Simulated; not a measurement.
# MgSc2S4 (Fd-3m): Mg_i (4-fold void), q = 0

One charge state (0) of a self-interstitial in MgSc2S4 (Fd-3m), run in a cell of 56 host atoms with 1 Mg put in.

Main program and level: unnamed code; plane-wave PAW DFT, PBEsol; relaxation and single points of a defect supercell.

## 1. Starting point

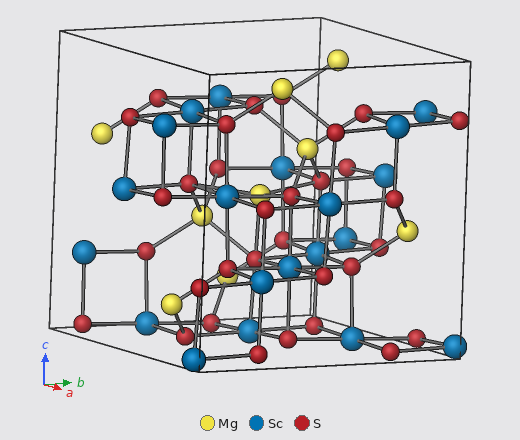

The starting structure, seen from a free direction (magnesium yellow, scandium blue, sulfur red). Some periodic images of atoms are drawn too.

The cell holds 57 atoms: 9 Mg, 16 Sc and 32 S. Its edges and angles: a = 10.581 Å, b = 10.581 Å, c = 10.581 Å, α = 90.0°, β = 90.0°, γ = 90.0°. It derives from MgSc2S4 (space group Fd-3m). Nearest the centre at fractional (0.162, 0.125, 0.088): Mg57 at 0.00 Å, Mg5 at 2.36 Å, Mg1 at 2.36 Å, S25 at 2.36 Å, S49 at 2.36 Å, S53 at 2.79 Å, S46 at 2.79 Å, S37 at 3.16 Å.

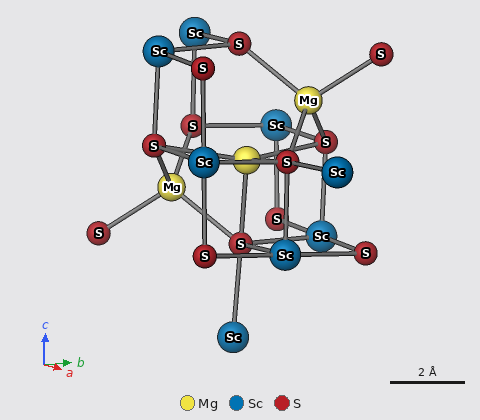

The atoms within 5 Å of the centre.

The host's dielectric constants go in as inputs: 6.61 for the electrons alone, 15.67 with the ions, from a response run on this crystal (DFPT, PBEsol) at that run's own cell.

The cell's shortest repeat is 10.6 Å.

The total moment is held at 2 μB.

## 2. Relaxing the atoms, PBEsol

Random displacements of about 0.05 Å break the site symmetry at the start, so that the relaxation can reach a distorted minimum if there is one. Forces are taken at one point at (¼, ¼, ¼). The moment is locked at 2 μB to get this spin state; other moments, where tried, are runs of their own.

q0_M2.relax/input.yaml

```yaml
crystal:
  lattice:
    - [10.58071308, 0.0, 0.0]
    - [0.0, 10.58071308, 0.0]
    - [0.0, 0.0, 10.58071308]
  atoms:
    - { symbol: Mg, position: [0.0, 0.0, 0.0] }
    - { symbol: Mg, position: [0.0, 0.5, 0.5] }
    - { symbol: Mg, position: [0.5, 0.0, 0.5] }
    - { symbol: Mg, position: [0.5, 0.5, 0.0] }
    - { symbol: Mg, position: [0.25, 0.25, 0.25] }
    - { symbol: Mg, position: [0.25, 0.75, 0.75] }
    - { symbol: Mg, position: [0.75, 0.25, 0.75] }
    - { symbol: Mg, position: [0.75, 0.75, 0.25] }
    - { symbol: Sc, position: [0.125, 0.125, 0.625] }
    - { symbol: Sc, position: [0.125, 0.625, 0.125] }
    - { symbol: Sc, position: [0.625, 0.125, 0.125] }
    - { symbol: Sc, position: [0.625, 0.625, 0.625] }
    - { symbol: Sc, position: [0.375, 0.375, 0.625] }
    - { symbol: Sc, position: [0.375, 0.875, 0.125] }
    - { symbol: Sc, position: [0.875, 0.375, 0.125] }
    - { symbol: Sc, position: [0.875, 0.875, 0.625] }
    - { symbol: Sc, position: [0.375, 0.125, 0.875] }
    - { symbol: Sc, position: [0.375, 0.625, 0.375] }
    - { symbol: Sc, position: [0.875, 0.125, 0.375] }
    - { symbol: Sc, position: [0.875, 0.625, 0.875] }
    - { symbol: Sc, position: [0.125, 0.375, 0.875] }
    - { symbol: Sc, position: [0.125, 0.875, 0.375] }
    - { symbol: Sc, position: [0.625, 0.375, 0.375] }
    - { symbol: Sc, position: [0.625, 0.875, 0.875] }
    - { symbol: S, position: [0.38308278, 0.11691722, 0.11691722] }
    - { symbol: S, position: [0.38308278, 0.61691722, 0.61691722] }
    - { symbol: S, position: [0.88308278, 0.11691722, 0.61691722] }
    - { symbol: S, position: [0.88308278, 0.61691722, 0.11691722] }
    - { symbol: S, position: [0.36691722, 0.36691722, 0.86691722] }
    - { symbol: S, position: [0.36691722, 0.86691722, 0.36691722] }
    - { symbol: S, position: [0.86691722, 0.36691722, 0.36691722] }
    - { symbol: S, position: [0.86691722, 0.86691722, 0.86691722] }
    - { symbol: S, position: [0.36691722, 0.13308278, 0.63308278] }
    - { symbol: S, position: [0.36691722, 0.63308278, 0.13308278] }
    - { symbol: S, position: [0.86691722, 0.13308278, 0.13308278] }
    - { symbol: S, position: [0.86691722, 0.63308278, 0.63308278] }
    - { symbol: S, position: [0.11691722, 0.11691722, 0.38308278] }
    - { symbol: S, position: [0.11691722, 0.61691722, 0.88308278] }
    - { symbol: S, position: [0.61691722, 0.11691722, 0.88308278] }
    - { symbol: S, position: [0.61691722, 0.61691722, 0.38308278] }
    - { symbol: S, position: [0.38308278, 0.38308278, 0.38308278] }
    - { symbol: S, position: [0.38308278, 0.88308278, 0.88308278] }
    - { symbol: S, position: [0.88308278, 0.38308278, 0.88308278] }
    - { symbol: S, position: [0.88308278, 0.88308278, 0.38308278] }
    - { symbol: S, position: [0.13308278, 0.36691722, 0.63308278] }
    - { symbol: S, position: [0.13308278, 0.86691722, 0.13308278] }
    - { symbol: S, position: [0.63308278, 0.36691722, 0.13308278] }
    - { symbol: S, position: [0.63308278, 0.86691722, 0.63308278] }
    - { symbol: S, position: [0.13308278, 0.13308278, 0.86691722] }
    - { symbol: S, position: [0.13308278, 0.63308278, 0.36691722] }
    - { symbol: S, position: [0.63308278, 0.13308278, 0.36691722] }
    - { symbol: S, position: [0.63308278, 0.63308278, 0.86691722] }
    - { symbol: S, position: [0.11691722, 0.38308278, 0.11691722] }
    - { symbol: S, position: [0.11691722, 0.88308278, 0.61691722] }
    - { symbol: S, position: [0.61691722, 0.38308278, 0.61691722] }
    - { symbol: S, position: [0.61691722, 0.88308278, 0.11691722] }
    - { symbol: Mg, position: [0.161988, 0.125, 0.088012] }
  host:
    repeats: [1, 1, 1]
    atoms:
      - { symbol: Mg, position: [0.0, 0.0, 0.0] }
      - { symbol: Mg, position: [0.0, 0.5, 0.5] }
      # ... 54 more atoms of the perfect host
basis:
  ecutwfc: 420
  xc_grid: 2
hamiltonian:
  xc: pbesol
kpoints:
  mp_grid: { grid: [1, 1, 1], shift: [0.25, 0.25, 0.25] }
magnetization:
  spin_polarized: true
  initial_magnetization: 2
  spin_locking: { lock_magnetization: hard }
scf:
  occupations: { method: fixed }
  max_iter: 80
output:
  forces: true
  charged_corrections:
    epsilon: 6.61
    static_epsilon: 15.67
    defect_position: [0.161988, 0.125, 0.088012]
relax:
  f_tol: 0.02
  max_steps: 80
  random_displacement: { amplitude: 0.05, seed: 4864 }
checkpoint:
  write: "../q0_M2.relax.run"
  compress: false
  write_wavefunctions: true
  write_every: 100000
```

Launch:

```console
> dft run input.yaml --threads 4 --pin off --max-ram 14131MiB --backend cpu --events-out ev --progress --plain --runs-dir out
```

Numbers of over 12 decimals in the logs are rounded to 6 here.

Output:

```text
[... repeated set-up lines and file paths are left out, and long positions are rounded to six places ...]
Engine: dft, x86_64-unknown-linux-gnu
Pseudopotentials: kind: paw
Pseudopotential: Mg, paw, valence charge 10, recommended cutoff 420 eV (normal), Mg.paw
Pseudopotential: Sc, paw, valence charge 11, recommended cutoff 420 eV (normal), Sc.paw
Pseudopotential: S, paw, valence charge 6, recommended cutoff 420 eV (normal), S.paw
Functional definition: PBEsol
  exchange = pbesol_x
  correlation = pbesol_c
Crystal: 57 atoms, lattice volume = 1184.527 Å³
Basis set: ecut = 420 eV, 23031 PW (Γ), exchange–correlation on 144×144×144 points (8 copies of the dense FFT grid, shifted against one another)
Bands: 287, of which v1, the nominal top of the filled ones, is band 229 counted from 1 (228 counted from 0)
Symmetry: 1 space group operations
k-points: 1
Non-local potential: Mg, projectors of the file, l = 0: 3, l = 1: 2, l = 2: 1
Non-local potential: Sc, projectors of the file, l = 0: 3, l = 1: 2, l = 2: 3, l = 3: 1
Non-local potential: S, projectors of the file, l = 0: 2, l = 1: 2, l = 2: 2
PAW form: soft (Blöchl's): semilocal exchange-correlation on the pseudo side does not see the compensation charge
PAW frozen core: Mg, regenerated for the run's functional, and the local potential with it (the file was generated under x = pbe(κ = 0.804, μ = 0.219515), c = pbe(β = 0.066725))
PAW frozen core: Sc, regenerated for the run's functional, and the local potential with it (the file was generated under x = pbe(κ = 0.804, μ = 0.219515), c = pbe(β = 0.066725))
PAW frozen core: S, regenerated for the run's functional, and the local potential with it (the file was generated under x = pbe(κ = 0.804, μ = 0.219515), c = pbe(β = 0.066725))
PAW one-centre angular grid: Mg, 110 points (default); XC on 64 Gauss nodes
PAW one-centre angular grid: Sc, 590 points (default); XC on 64 Gauss nodes
PAW one-centre angular grid: S, 110 points (default); XC on 64 Gauss nodes
Initial density: superposition of atomic densities (chi_scale 0.1, normalization cell, long waves kept (reshape's long-wave potential 0.18 eV rms))
Starting moments: Σ|m| = 2 μB on 57 of 57 sites
Initial wavefunctions: pseudopotential atomic-orbital guess
Functional: x = pbesol(κ = 0.804, μ = 0.123457), c = pbesol(β = 0.046)
SCF iter   1: F=—  HF=-79413.617954 eV  |F-HF|=—  |Δ(HF+E_count)|=         —  Δρ=1.95e-2 (↑1.95e-2 ↓1.95e-2)  dr2=4.04e1  dr2_m=8.43e-2  M=2.000 μB ∫|m|=2.005 μB  β_m=0.30  ethr=3.10e-3  ⟨swp⟩=4.0  Hψ=1798  notcnv=0  defer=106
preconditioner: auto → Resta (q_TF=auto, 2.329 Å⁻¹)  ε∞=6.9  [insulator: Δε(μ)=0.046 eV  Ē_g=7.152 eV  n_scr=250 (ndim 8)  ℏωp=17.3 eV  f_vac=0.000  ε∞_Penn≈6.9]
spin=Collinear: Resta preconditioning applied to the charge; magnetization (m = ρ↑ − ρ↓) channel mixes plain (no charge-response kernel on spin).
SCF iter   2: F=—  HF=-79408.581119 eV  |F-HF|=—  |Δ(HF+E_count)|=    5.04e0  Δρ=1.29e-2 (↑1.22e-2 ↓1.29e-2)  dr2=1.55e1  dr2_m=3.01e-2  M=2.000 μB ∫|m|=2.005 μB  β_m=0.51  ethr=3.10e-3  ⟨swp⟩=3.0  Hψ=630  notcnv=0  defer=109
SCF iter   3: F=—  HF=-79405.802222 eV  |F-HF|=—  |Δ(HF+E_count)|=    2.78e0  Δρ=5.21e-3 (↑5.21e-3 ↓4.44e-3)  dr2=2.04e0  dr2_m=1.67e-2  M=2.000 μB ∫|m|=2.068 μB  β_m=0.57  ethr=3.10e-3  ⟨swp⟩=3.0  Hψ=677  notcnv=0  defer=109
SCF iter   4: F=—  HF=-79405.628755 eV  |F-HF|=—  |Δ(HF+E_count)|=   1.73e-1  Δρ=2.39e-3 (↑2.39e-3 ↓1.86e-3)  dr2=3.67e-1  dr2_m=3.78e-3  M=2.000 μB ∫|m|=2.107 μB  β_m=0.59  ethr=4.46e-4  ⟨swp⟩=4.0  Hψ=968  notcnv=0  defer=112
SCF iter   5: F=—  HF=-79405.622120 eV  |F-HF|=—  |Δ(HF+E_count)|=   6.64e-3  Δρ=9.20e-4 (↑9.20e-4 ↓9.05e-4)  dr2=5.85e-2  dr2_m=1.05e-4  M=2.000 μB ∫|m|=2.126 μB  β_m=0.74  ethr=8.01e-5  ⟨swp⟩=3.0  Hψ=975  notcnv=0  defer=111
SCF iter   6: F=—  HF=-79405.647554 eV  |F-HF|=—  |Δ(HF+E_count)|=   2.54e-2  Δρ=3.61e-4 (↑3.61e-4 ↓3.08e-4)  dr2=8.32e-3  dr2_m=6.05e-5  M=2.000 μB ∫|m|=2.139 μB  β_m=0.83  ethr=1.28e-5  ⟨swp⟩=3.5  Hψ=670  notcnv=0  defer=112
SCF iter   7: F=—  HF=-79405.653775 eV  |F-HF|=—  |Δ(HF+E_count)|=   6.22e-3  Δρ=2.58e-4 (↑2.58e-4 ↓1.62e-4)  dr2=4.21e-3  dr2_m=6.24e-5  M=2.000 μB ∫|m|=2.138 μB  β_m=0.79  ethr=1.82e-6  ⟨swp⟩=2.0  Hψ=1017  notcnv=0  defer=112
SCF iter   8: F=—  HF=-79405.654887 eV  |F-HF|=—  |Δ(HF+E_count)|=   1.11e-3  Δρ=7.69e-5 (↑7.69e-5 ↓5.29e-5)  dr2=3.47e-4  dr2_m=5.56e-6  M=2.000 μB ∫|m|=2.137 μB  β_m=0.79  ethr=9.20e-7  ⟨swp⟩=3.0  Hψ=907  notcnv=0  defer=112
SCF iter   9: F=—  HF=-79405.655010 eV  |F-HF|=—  |Δ(HF+E_count)|=   1.23e-4  Δρ=3.68e-5 (↑3.68e-5 ↓2.58e-5)  dr2=7.79e-5  dr2_m=1.17e-6  M=2.000 μB ∫|m|=2.136 μB  β_m=0.79  ethr=7.57e-8  ⟨swp⟩=2.5  Hψ=904  notcnv=0  defer=112
SCF iter  10: F=-79405.655043 eV  HF=-79405.655038 eV  |F-HF|=4.32e-6  |Δ(HF+E_count)|=   2.85e-5  Δρ=1.08e-5 (↑1.08e-5 ↓1.01e-5)  dr2=6.81e-6  dr2_m=4.12e-8  M=2.000 μB ∫|m|=2.136 μB  ethr=2.18e-9  ⟨swp⟩=3.0  Hψ=2027  notcnv=0
SCF 1 converged in 10 iterations: F = -79405.655043 eV  dr2 = 6.81e-6
  greatest PAW one-centre occupation: 1.000 electrons in one spin orbital (limit 2), on the Mg atom at site 56 (counted from 0), in its partial waves of l = 0
relax step   1: F+E_penalty+E_count = -79405.65504281 eV  Δ(F+E_penalty+E_count) = +0.000e0 eV  max|allowed force component| = 3.510e0 eV/Å  Δτ_max = 0.0000 Å  (10 SCF iters, dr2 threshold 1.00e-5 eV, accepted)
[... the SCF cycles and remarks between the steps are left out from here to the last step ...]
relax step   2: F+E_penalty+E_count = -79407.64109335 eV  Δ(F+E_penalty+E_count) = -1.986e0 eV  max|allowed force component| = 1.655e0 eV/Å  Δτ_max = 0.1940 Å  (7 SCF iters, dr2 threshold 1.00e-4 eV, accepted)
relax step   3: F+E_penalty+E_count = -79408.24373305 eV  Δ(F+E_penalty+E_count) = -6.026e-1 eV  max|allowed force component| = 4.771e-1 eV/Å  Δτ_max = 0.1947 Å  (7 SCF iters, dr2 threshold 1.00e-4 eV, accepted)
relax step   4: F+E_penalty+E_count = -79408.40003888 eV  Δ(F+E_penalty+E_count) = -1.563e-1 eV  max|allowed force component| = 1.957e-1 eV/Å  Δτ_max = 0.2000 Å  (9 SCF iters, dr2 threshold 1.89e-5 eV, accepted)
relax step   5: F+E_penalty+E_count = -79408.41990684 eV  Δ(F+E_penalty+E_count) = -1.987e-2 eV  max|allowed force component| = 6.477e-2 eV/Å  Δτ_max = 0.1253 Å  (8 SCF iters, dr2 threshold 3.18e-6 eV, accepted)
relax step   6: F+E_penalty+E_count = -79408.42110050 eV  Δ(F+E_penalty+E_count) = -1.194e-3 eV  max|allowed force component| = 3.251e-2 eV/Å  Δτ_max = 0.0195 Å  (11 SCF iters, dr2 threshold 4.59e-7 eV, accepted)
relax step   7: F+E_penalty+E_count = -79408.42176244 eV  Δ(F+E_penalty+E_count) = -6.619e-4 eV  max|allowed force component| = 4.270e-2 eV/Å  Δτ_max = 0.0169 Å  (9 SCF iters, accepted)
relax step   8: F+E_penalty+E_count = -79408.42293078 eV  Δ(F+E_penalty+E_count) = -1.168e-3 eV  max|allowed force component| = 5.978e-3 eV/Å  Δτ_max = 0.0091 Å  (6 SCF iters, dr2 threshold 4.59e-7 eV, accepted)
relax step   9: F+E_penalty+E_count = -79408.42293081 eV  Δ(F+E_penalty+E_count) = -2.631e-8 eV  max|allowed force component| = 5.982e-3 eV/Å  Δτ_max = 0.0000 Å  (3 SCF iters, accepted)
relax step  10: F+E_penalty+E_count = -79408.42313880 eV  Δ(F+E_penalty+E_count) = -2.080e-4 eV  max|allowed force component| = 5.874e-3 eV/Å  Δτ_max = 0.0028 Å  (9 SCF iters, accepted)
relax step  11: F+E_penalty+E_count = -79408.42078861 eV  Δ(F+E_penalty+E_count) = +2.350e-3 eV  max|allowed force component| = 2.932e-2 eV/Å  Δτ_max = 0.0162 Å  (10 SCF iters, rejected (line search))
relax step  12: F+E_penalty+E_count = -79408.42333983 eV  Δ(F+E_penalty+E_count) = -2.010e-4 eV  max|allowed force component| = 5.117e-3 eV/Å  Δτ_max = 0.0028 Å  (11 SCF iters, accepted)
relax step  13: F+E_penalty+E_count = -79408.42236021 eV  Δ(F+E_penalty+E_count) = +9.796e-4 eV  max|allowed force component| = 2.372e-2 eV/Å  Δτ_max = 0.0115 Å  (10 SCF iters, rejected (line search))
relax step  14: F+E_penalty+E_count = -79408.42348267 eV  Δ(F+E_penalty+E_count) = -1.428e-4 eV  max|allowed force component| = 3.626e-3 eV/Å  Δτ_max = 0.0022 Å  (10 SCF iters, accepted)
SCF iter   1: F=—  HF=-79408.422374 eV  |F-HF|=—  |Δ(HF+E_count)|=         —  Δρ=1.64e-4 (↑1.64e-4 ↓7.98e-5)  dr2=5.16e-4  dr2_m=6.05e-5  M=2.000 μB ∫|m|=2.142 μB  β_m=0.30  ethr=6.35e-7  ⟨swp⟩=5.0  Hψ=1056  notcnv=0  defer=112
SCF iter   2: F=—  HF=-79408.422389 eV  |F-HF|=—  |Δ(HF+E_count)|=   1.48e-5  Δρ=1.31e-4 (↑1.31e-4 ↓5.97e-5)  dr2=2.47e-4  dr2_m=4.09e-5  M=2.000 μB ∫|m|=2.142 μB  β_m=0.65  ethr=1.13e-7  ⟨swp⟩=1.0  Hψ=614  notcnv=0  defer=111
SCF iter   3: F=—  HF=-79408.422514 eV  |F-HF|=—  |Δ(HF+E_count)|=   1.24e-4  Δρ=8.67e-5 (↑8.67e-5 ↓1.59e-5)  dr2=1.65e-4  dr2_m=1.86e-5  M=2.000 μB ∫|m|=2.142 μB  β_m=0.69  ethr=5.40e-8  ⟨swp⟩=2.0  Hψ=860  notcnv=0  defer=106
SCF iter   4: F=—  HF=-79408.422554 eV  |F-HF|=—  |Δ(HF+E_count)|=   4.07e-5  Δρ=3.77e-5 (↑3.77e-5 ↓1.10e-5)  dr2=2.15e-5  dr2_m=3.51e-6  M=2.000 μB ∫|m|=2.142 μB  β_m=0.84  ethr=3.61e-8  ⟨swp⟩=2.0  Hψ=908  notcnv=0  defer=106
SCF iter   5: F=—  HF=-79408.423488 eV  |F-HF|=—  |Δ(HF+E_count)|=   9.34e-4  Δρ=1.36e-5 (↑1.36e-5 ↓7.61e-6)  dr2=9.47e-6  dr2_m=2.14e-7  M=2.000 μB ∫|m|=2.142 μB  β_m=0.83  ethr=4.69e-9  ⟨swp⟩=2.5  Hψ=909  notcnv=0  defer=106
SCF iter   6: F=—  HF=-79408.423488 eV  |F-HF|=—  |Δ(HF+E_count)|=   7.35e-7  Δρ=4.73e-6 (↑4.73e-6 ↓3.13e-6)  dr2=1.15e-6  dr2_m=2.73e-8  M=2.000 μB ∫|m|=2.142 μB  β_m=0.81  ethr=2.07e-9  ⟨swp⟩=2.0  Hψ=899  notcnv=0  defer=106
SCF iter   7: F=—  HF=-79408.423488 eV  |F-HF|=—  |Δ(HF+E_count)|=   9.24e-9  Δρ=2.11e-6 (↑2.11e-6 ↓1.08e-6)  dr2=1.92e-7  dr2_m=8.74e-9  M=2.000 μB ∫|m|=2.142 μB  β_m=0.81  ethr=2.51e-10  ⟨swp⟩=2.0  Hψ=892  notcnv=0  defer=106
iter 8 did not close the SCF: its close was put off for a magnetic moment that had not settled (scf_convergence_deferred on its scf_iter line)
SCF iter   8: F=-79408.423488 eV  HF=-79408.423488 eV  |F-HF|=3.55e-8  |Δ(HF+E_count)|=   2.46e-8  Δρ=1.00e-6 (↑1.00e-6 ↓5.45e-7)  dr2=5.40e-8  dr2_m=1.66e-9  M=2.000 μB ∫|m|=2.142 μB  β_m=0.78  ethr=2.18e-11  ⟨swp⟩=3.5  Hψ=1429  notcnv=0
SCF iter   9: F=-79408.423488 eV  HF=-79408.423488 eV  |F-HF|=8.73e-11  |Δ(HF+E_count)|=   2.34e-9  Δρ=3.68e-7 (↑3.68e-7 ↓2.04e-7)  dr2=3.96e-9  dr2_m=3.16e-10  M=2.000 μB ∫|m|=2.142 μB  ethr=1.18e-11  ⟨swp⟩=1.0  Hψ=1234  notcnv=0
SCF 15 converged in 9 iterations: F = -79408.423488 eV  dr2 = 3.96e-9
relax step  15: F+E_penalty+E_count = -79408.42348773 eV  Δ(F+E_penalty+E_count) = -5.056e-6 eV  max|allowed force component| = 5.850e-3 eV/Å  Δτ_max = 0.0044 Å  (9 SCF iters, accepted)
NSCF: frozen V_eff on 1 k-points
the band table was solved once a step of the walk had ended and its energy, with any forces and stress, was formed, with the checks that follow a solve (2391 applications of the Hamiltonian). They found nothing against the state; [...]
SCF converged after 9 iterations
Stability checked in part: among states of this total moment the steps that led to this state did not find it unstable. No probe was made; neither looks for a lower state of another moment (fixed_total_moment; see scf.lower_state_search)
Magnetization: 2.0000 μB (230.0000 up, 228.0000 down)
Absolute magnetization: 2.1441 μB (∫|ρ↑−ρ↓|, with the PAW one-centre terms)
Spin contamination: 0.0016 ħ² per cell (⟨S²⟩ above its minimum at these occupations)
Per-site moments (μB) at R_I (Å): [(0.00630244, 0.936153), (0.00614864, 0.997934), (0.00615221, 0.997902), [... 54 left out ...]
Free energy (F): -79408.423488 eV
Harris-Foulkes:  -79408.423488 eV  (|F-HF|=8.73e-11)
Internal energy: -79408.423488 eV  (E = F + TS)
E sigma→0 (E₀):  -79408.423488 eV
Fermi energy:    7.996312 (↑ 8.045909, ↓ 5.960716) eV
--- Per-component energies (eV) ---
  E_band       = -6071.453557
  E_kinetic    = 8326.986430
  E_local      = -34889.802440  (includes V_loc(G=0)·N_el)
  E_nonlocal   = 3076.445253
  E_hartree    = 12445.305196
  E_xc         = -5029.864978
  E_vxc        = -5243.259050  (∫ρ·V_xc dr)
  E_paw        = -36124.136090  (= ΣΔE_a)
  E_vpaw       = -2232.435120  (= ΣTr[D̂ρ^β])
  E_aug_tail   = 0.000186  (compensation charges beyond the density's cutoff)
  E_ewald      = -27217.933583
  E_core_change = 4.576539  (= ΣΔE_core)
  E_smearing   = -0.000000  (= −TS)
  E_closure    = -0.000000  (closes the sum)
  Σ components = -79408.423488   (vs F -79408.423488, Δ=0.00e0)
--- Forces (eV/Å), atoms counted from 1 ---
  atom   1  Mg     0.00048658     0.00134579    -0.00185779
  atom   2  Mg    -0.00007395     0.00028644    -0.00011537
  [... 2 atoms left out ...]
  atom   5  Mg     0.00119208    -0.00048521    -0.00064338
  [... 11 atoms left out ...]
  atom  17  Sc     0.00074655    -0.00019691    -0.00093998
  [... 7 atoms left out ...]
  atom  25  S      0.00291700    -0.00453210     0.00512999
  [... 9 atoms left out ...]
  atom  35  S      0.00118993    -0.00584971     0.00293781
  [... 1 atom left out ...]
  atom  37  S     -0.00295444     0.00562170    -0.00270698
  [... 8 atoms left out ...]
  atom  46  S      0.00456207     0.00092410    -0.00142102
  [... 2 atoms left out ...]
  atom  49  S     -0.00423829     0.00378493    -0.00218744
  [... 3 atoms left out ...]
  atom  53  S      0.00070581    -0.00023304    -0.00366810
  [... 3 atoms left out ...]
  atom  57  Mg     0.00112485     0.00000565    -0.00123970
  max |Σ_I F_I| component: 1.11e-6 eV/Å
--- Band table (eV) ---
  k-point 0 ↑: bands = ["-68.8960", "-68.4441", "-68.4440", "-68.1676", [... 279 left out ...] "10.3092", "10.3137", "10.3262", "10.3316"]
  k-point 0 ↓: bands = ["-68.8912", "-68.4403", "-68.4402", "-68.1646", [... 279 left out ...] "10.3564", "10.3593", "10.3674", "10.3756"]
--- Relaxed structure (15 steps of the walk, 13 accepted, 0 SCFs on fresh bases) ---
  F+E_penalty+E_count = -79408.42348773 eV   max|allowed force component| = 5.850e-3 eV/Å
  atoms:
    - { symbol: Mg, position: [-0.022808, -0.023965, -0.024029] }
    - { symbol: Mg, position: [0.004648, 0.500433, 0.499920] }
    [... 2 atoms left out ...]
    - { symbol: Mg, position: [0.274603, 0.273427, 0.273309] }
    [... 11 atoms left out ...]
    - { symbol: Sc, position: [0.376315, 0.124762, 0.874199] }
    [... 7 atoms left out ...]
    - { symbol: S, position: [0.373677, 0.123361, 0.120684] }
    [... 9 atoms left out ...]
    - { symbol: S, position: [0.878105, 0.128698, 0.125954] }
    [... 1 atom left out ...]
    - { symbol: S, position: [0.124592, 0.120820, 0.372460] }
    [... 8 atoms left out ...]
    - { symbol: S, position: [0.127270, 0.876861, 0.128444] }
    [... 2 atoms left out ...]
    - { symbol: S, position: [0.129782, 0.126135, 0.876806] }
    [... 3 atoms left out ...]
    - { symbol: S, position: [0.122110, 0.372630, 0.123224] }
    [... 3 atoms left out ...]
    - { symbol: Mg, position: [0.125889, 0.124759, 0.124622] }
```

The job ended after 6.4 min (4 threads of Intel Xeon Platinum 8375C at 2.90GHz (Ice Lake), shared host; peak memory 3.6 GiB; 24 min of CPU time).

(Part 1 of 2 ends here.)

[Logs are printed without paths, hosts, clocks, repeated set-up lines and the standing remarks that a program may print on its own settings, such as how far it seeks lower states.]

[Hosts, paths, dates, database ids (printed as entryN), source tags and the programs' standing remarks are cut or masked in the printed files.]

[A defect's name tells the site on which it was built; relaxed atoms can leave that site.]

[For some hosts the program warned that the k-mesh of the response run may be too coarse for force constants and the static dielectric constant; such warnings are not shown here.]
